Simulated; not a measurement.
## Single-point calculation of AlCrGe

System: AlCrGe (6 atoms in the cell).
Method: DFT PBEsol, scalar-relativistic, plane waves, PAW, no spin polarisation.

The structure derives from a Materials Project entry. Figures and captions count atoms from 1; the log counts them from 0 in places.

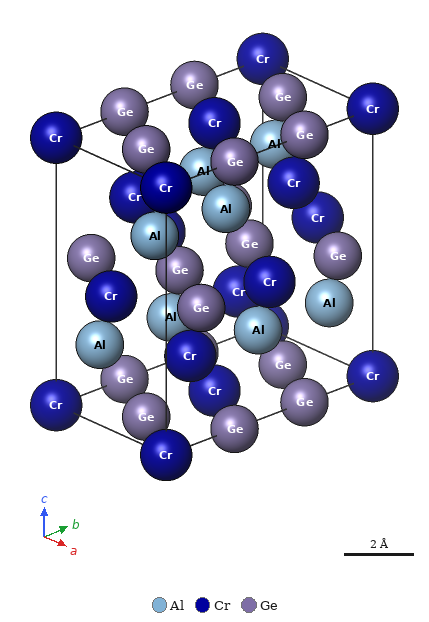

Figure 1. The structure as given in the input (spheres-only view of the cell 4 times as large as that of the calculation, set on its symmetry axes, seen at an oblique angle). An atom can appear more than once, as a periodic image.

## The input
```yaml
crystal:
  lattice:
    - [2.38237, 4.106624, 0.0]
    - [2.38237, -4.106624, 0.0]
    - [-2.38237, 0.0, -4.306512]
  atoms:
    - { symbol: Al, position: [0.077861, 0.922139, 0.5] }
    - { symbol: Al, position: [0.422139, 0.577861, 0.5] }
    - { symbol: Cr, position: [0.75, 0.25, 0.5] }
    - { symbol: Cr, position: [0.0, 0.0, 0.0] }
    - { symbol: Ge, position: [0.669343, 0.330657, 0.0] }
    - { symbol: Ge, position: [0.330657, 0.669343, 0.0] }
basis:
  ecutwfc: 420
  fft_grid_basis: typed
kpoints:
  mp_grid: { grid: [10, 10, 10] }
hamiltonian:
  xc: pbesol
  pseudopotentials: { kind: paw }
scf:
  occupations: { method: gaussian, width: 0.05 }
  n_extra_bands: 6
output:
  forces: true
  stress: false
  eigenvalues: true
  bader: false
  write_density: false
  volumetric_format: npy
  band_densities:
    - { e_range: [-0.25, 0.25] }
    - { e_range: [-1.2, 0.0] }
    - { e_range: [0.0, 1.2] }
    - { e_range: [-12.58, -8.37] }
    - { e_range: [-8.37, -4.19] }
    - { e_range: [-12.59, 0.3] }
    - { e_range: [-24.52, -24.29] }
  dos:
    e_range: [-30, 8]
    de: 0.02
    method: { smearing: { sigma: 0.03, scheme: gaussian } }
    projected: { site_lists: { Al: [Al], Cr: [Cr], Ge: [Ge] } }
checkpoint:
  read: start.run
  write: ck
  compress: false
  write_wavefunctions: false
  write_every: 100000
```

Hardware: 2 threads of Arm Neoverse N1, 98 GiB of memory available, shared host.

Command:
```bash
dft run input.yaml --threads 2 --pin off --max-ram 4096MiB --backend cpu --events-out ev --progress --plain --runs-dir out
```

## Log
```
scf.n_extra_bands = 6 over 31 filled bands (N_el = 62.0): the run solves 37 bands
Engine: dft, aarch64-unknown-linux-gnu
Pseudopotentials: kind: paw
Pseudopotential: Al, paw, valence charge 3, recommended cutoff 420 eV (normal), Al.paw
Pseudopotential: Cr, paw, valence charge 14, recommended cutoff 420 eV (normal), Cr.paw
Pseudopotential: Ge, paw, valence charge 14, recommended cutoff 420 eV (normal), Ge.paw
Functional definition: PBEsol
  exchange = pbesol_x
  correlation = pbesol_c
Crystal: 6 atoms, lattice volume = 84.266 Å³
Basis set: ecut = 420 eV, 1617 PW (Γ), exchange–correlation on 64×64×72 points (8 copies of the dense FFT grid, shifted against one another)
Bands: 37, of which v1, the nominal top of the filled ones, is band 31 counted from 1 (30 counted from 0)
Symmetry: 4 space group operations
Space group: F222 (ITA 22), of the structure as read, at distance tolerance 4.4e-5 Å
k-points: 171 of 1000 (time reversal used)
Non-local potential: Al, projectors of the file, l = 0: 2, l = 1: 2, l = 2: 1
Non-local potential: Cr, projectors of the file, l = 0: 3, l = 1: 2, l = 2: 3, l = 3: 1
Non-local potential: Ge, projectors of the file, l = 0: 2, l = 1: 2, l = 2: 3, l = 3: 1
PAW form: soft (Blöchl's): semilocal exchange-correlation on the pseudo side does not see the compensation charge
PAW frozen core: Al, regenerated for the run's functional, and the local potential with it (the file was generated under x = pbe(κ = 0.804, μ = 0.2195149727645171), c = pbe(β = 0.06672455060314922))
PAW frozen core: Cr, regenerated for the run's functional, and the local potential with it (the file was generated under x = pbe(κ = 0.804, μ = 0.2195149727645171), c = pbe(β = 0.06672455060314922))
PAW frozen core: Ge, regenerated for the run's functional, and the local potential with it (the file was generated under x = pbe(κ = 0.804, μ = 0.2195149727645171), c = pbe(β = 0.06672455060314922))
PAW one-centre angular grid: Al, 110 points (default); XC on 64 Gauss nodes
PAW one-centre angular grid: Cr, 590 points (default); XC on 64 Gauss nodes
PAW one-centre angular grid: Ge, 590 points (default); XC on 64 Gauss nodes
Initial density: read from a saved state, or passed on in memory by an earlier SCF of this step, an earlier step, the calling program or the single point that the run made first
Stability of the state it starts from, as read at its close in the unpolarized treatment: not read negative (Ritz values of 1 − χ₀K, real part plus size of imaginary part, from 0.94 to 1.2, by its mixing steps under the symmetry group of the SCF that read it)
Initial wavefunctions: pseudopotential atomic-orbital guess
Functional: x = pbesol(κ = 0.804, μ = 0.12345679012345678), c = pbesol(β = 0.046)
iter 1 solved again at ethr=9.60e-8 eV; its pass at ethr=3.10e-3 eV (dr2=5.95e-5 eV) is discarded
SCF iter   1: F=—  HF=-16254.948523 eV  |F-HF|=—  |Δ(HF+E_count)|=         —  Δρ=3.26e-6  dr2=9.46e-9  ethr=9.60e-8  ⟨swp⟩=3.0  Hψ=37917  notcnv=0
eigensolver tolerance schedule: the retry pair's looser diagonalisation over-reported the residual by 6290.97 of it (diagonalisation noise at 0.24 of the residual, at the tolerance the schedule requests for it); recorded, not acted on — ethr = c·dr2/N_el stays at c = 1.0e-1
preconditioner: auto → Kerker (q_TF=auto, 2.592 Å⁻¹)  [metal: Δε(μ)=0.002 eV  Ē_g=14.311 eV  σ=0.050 eV  W_gap=0.02  n_scr=16 (ndim 8)  ℏωp=27.4 eV  f_vac=0.000  D(μ)=7.28/eV (n_scr^D=74)]
SCF iter   2: F=-16254.948523 eV  HF=-16254.948523 eV  |F-HF|=1.46e-9  |Δ(HF+E_count)|=   7.67e-9  Δρ=1.66e-6  dr2=3.01e-9  ethr=1.53e-11  ⟨swp⟩=5.8  Hψ=22664  notcnv=0
SCF 1 converged in 2 iterations: F = -16254.948523 eV  dr2 = 3.01e-9
  greatest PAW one-centre occupation: 1.000 electrons in one spin orbital (limit 2), on the Cr atom at site 2 (counted from 0), in its partial waves of l = 0
NSCF: frozen V_eff on 133 k-points
SCF converged after 2 iterations
Free energy (F): -16254.948523 eV
Harris-Foulkes:  -16254.948523 eV  (|F-HF|=1.46e-9)
Internal energy: -16254.939426 eV  (E = F + TS)
E sigma→0 (E₀):  -16254.943975 eV
Entropy (-TS):   -0.009097 eV (-1.516 meV/atom)
Fermi energy:    13.302557 eV
--- Per-component energies (eV) ---
  E_band       = -556.307481
  E_kinetic    = 962.254060
  E_local      = -7939.221330  (includes V_loc(G=0)·N_el)
  E_nonlocal   = 1024.098721
  E_hartree    = 3529.795690
  E_xc         = -509.309395
  E_vxc        = -547.289268  (∫ρ·V_xc dr)
  E_paw        = -7204.849263  (= ΣΔE_a)
  E_vpaw       = -1115.741038  (= ΣTr[D̂ρ^β])
  E_aug_tail   = 0.001457  (compensation charges beyond the density's cutoff)
  E_ewald      = -6119.903515
  E_core_change = 2.194150  (= ΣΔE_core)
  E_smearing   = -0.009097  (= −TS)
  E_closure    = 0.000000  (closes the sum)
  Σ components = -16254.948523   (vs F -16254.948523, Δ=0.00e0)
--- Forces (eV/Å), atoms counted from 1 ---
  atom   1  Al    -0.00000000     0.13951361    -0.00000000
  atom   2  Al    -0.00000000    -0.13951361     0.00000000
  atom   3  Cr     0.00000000    -0.00000000    -0.00000000
  atom   4  Cr    -0.00000000     0.00000000     0.00000000
  atom   5  Ge     0.00000000    -0.00737517     0.00000000
  atom   6  Ge    -0.00000000     0.00737517    -0.00000000
  max |Σ_I F_I| component: 2.69e-17 eV/Å
--- Band table (eV; the first three rows and the last of 171) ---
  k-point 0: bands = ["-57.8074", "-57.7469", "-29.4181", "-29.3359", "-29.2995", "-29.2347", "-29.1709", "-29.1645", "-11.1409", "-11.1396", "-11.1143", "-11.0973", "-11.0905", "-11.0904", "-11.0846", "-11.0429", "-11.0411", "-11.0265", "0.7422", "7.5015", "7.5610", "8.6441", "9.1685", "9.5520", "11.0533", "11.1179", "11.5003", "11.5354", "11.6888", "11.8212", "12.4005", "13.5478", "15.0576", "15.1090", "15.1787", "15.3234", "15.4995"]
  k-point 1: bands = ["-57.8074", "-57.7469", "-29.4180", "-29.3351", "-29.3004", "-29.2350", "-29.1707", "-29.1646", "-11.1409", "-11.1396", "-11.1141", "-11.0969", "-11.0905", "-11.0904", "-11.0846", "-11.0431", "-11.0410", "-11.0263", "0.8090", "7.0716", "7.5104", "8.5476", "9.3172", "9.9309", "10.8568", "11.1016", "11.5240", "11.6937", "11.7236", "11.8387", "12.3523", "13.4923", "14.8117", "15.0688", "15.1727", "15.6291", "15.6834"]
  k-point 2: bands = ["-57.8074", "-57.7470", "-29.4178", "-29.3330", "-29.3031", "-29.2358", "-29.1701", "-29.1648", "-11.1407", "-11.1397", "-11.1136", "-11.0958", "-11.0906", "-11.0904", "-11.0847", "-11.0435", "-11.0410", "-11.0259", "1.0016", "6.1802", "7.5346", "8.6358", "9.0550", "10.4289", "11.0249", "11.0719", "11.4889", "11.7922", "11.8669", "11.9389", "12.2624", "13.3845", "14.5533", "15.0675", "15.2483", "15.7823", "16.0372"]
  k-point 170: bands = ["-57.8072", "-57.7471", "-29.4232", "-29.3202", "-29.3170", "-29.2308", "-29.1695", "-29.1668", "-11.1704", "-11.1679", "-11.1113", "-11.1078", "-11.0938", "-11.0626", "-11.0416", "-11.0372", "-11.0368", "-11.0324", "3.2776", "4.0818", "6.2317", "6.5257", "8.2436", "8.9074", "11.6387", "11.8060", "12.1131", "12.2367", "12.2605", "12.4166", "13.2187", "13.2690", "14.1863", "14.2909", "15.7880", "16.9418", "17.1848"]
--- Band densities, each state counted as filled ---
  window                                       electrons  max residual (eV)  cut levels
  e_range: [-0.25, 0.25]                        3.258000             5.0e-4           0
  e_range: [-1.2, 0]                            5.814000             4.1e-6           0
  e_range: [0, 1.2]                             4.416000             4.8e-4           0
  e_range: [-12.58, -8.37]                      3.406000             1.3e-6           0
  e_range: [-8.37, -4.19]                       5.576000             2.3e-6           0
  e_range: [-12.59, 0.3]                       28.000000             5.0e-4           0
  e_range: [-24.52, -24.29]                    20.000000             8.1e-7           0
```

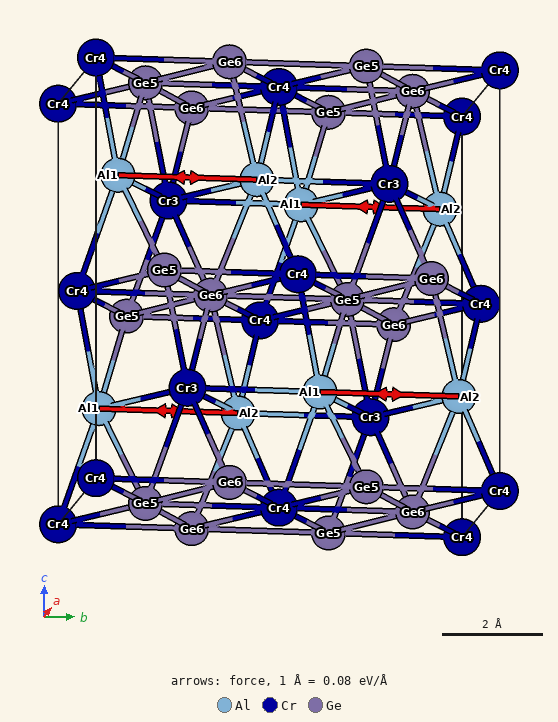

Figure 2. Forces on the atoms as red arrows (ball-and-stick view of the cell 4 times as large as that of the calculation, set on its symmetry axes, seen at an oblique angle; atoms are numbered from 1 in the order of the input); the smallest are left out. The largest act on Al1, Al2 (0.14 eV/Å). The geometry is not a stationary point of this energy.

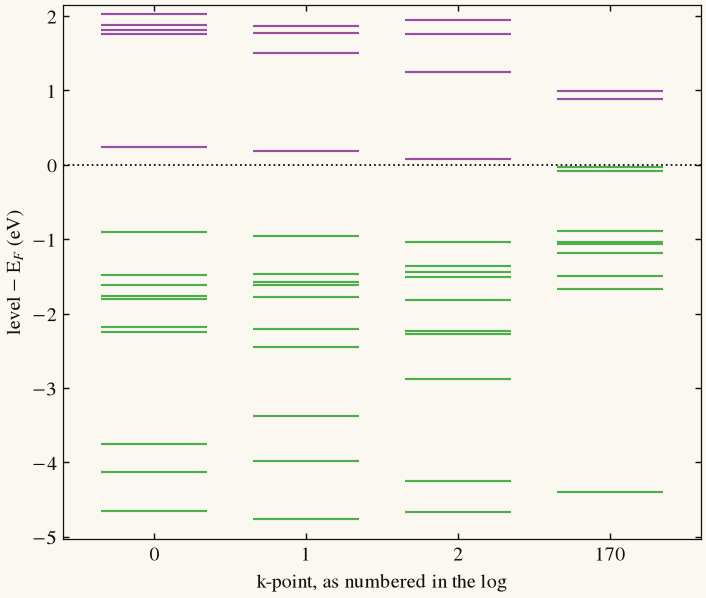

Figure 3. Kohn–Sham levels near the Fermi level (dotted) at the few k-points that the log prints; levels within 0.02 eV of each other stand side by side. The system is metallic on the full mesh.

## Summary

| quantity | value |
| --- | --- |
| outcome | converged |
| space group (tolerance 0.01 Å) | F222 (22) |
| electrons treated | 62 |
| free energy | −16254.9485 eV |
| Fermi energy | 13.303 eV |
| gap on the k-point mesh | none (metallic) |
| largest force (length of the vector) | 0.140 eV/Å |
| wall time | 68 s (CPU time 2.2 min) |
| peak memory | 0.66 GiB |

The run has no spin polarisation, so a magnetic state may lie lower.
